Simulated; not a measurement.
# Bands of CsPbCl₃ along high-symmetry lines

CsPbCl₃ in the cubic space group Pm3̄m, with a = 5.605 Å. The bands below were computed with r²SCAN and spin–orbit coupling (a plane-wave cutoff of 500 eV and 6 × 6 × 6 k-points). Dots are the computed points. Zero is the top of the valence band.

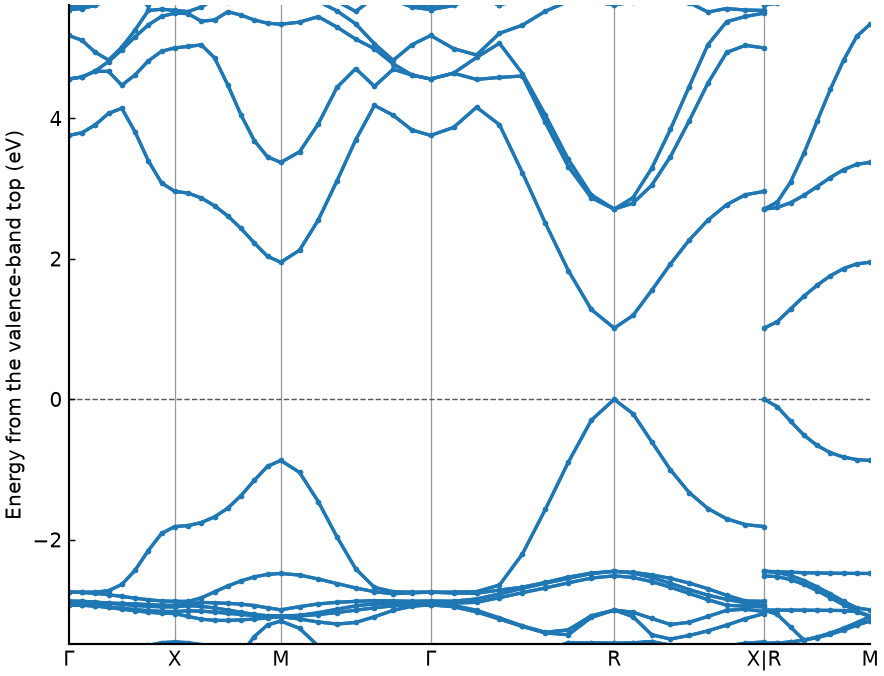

## Read from the plot

1. Where on the path does the valence band peak?
2. Where is the bottom of the conduction band?
3. Is the gap on this path direct, and how large is it?

## Answers

1. At R.
2. At R.
3. Direct, 1.01 eV.

Run times and hardware (r2SCAN, spin-orbit, CsPbCl3, 5 atoms, k-mesh 6×6×6, cutoff 500 eV), all on 4 threads of Intel Xeon Platinum 8488C (Sapphire Rapids), shared host:

| run | dense mesh | wall time |
| --- | --- | --- |
| SCF | – | 21 s |
| SCF, dense-mesh levels and bands, from a saved state | 8×8×8 | 58 s |
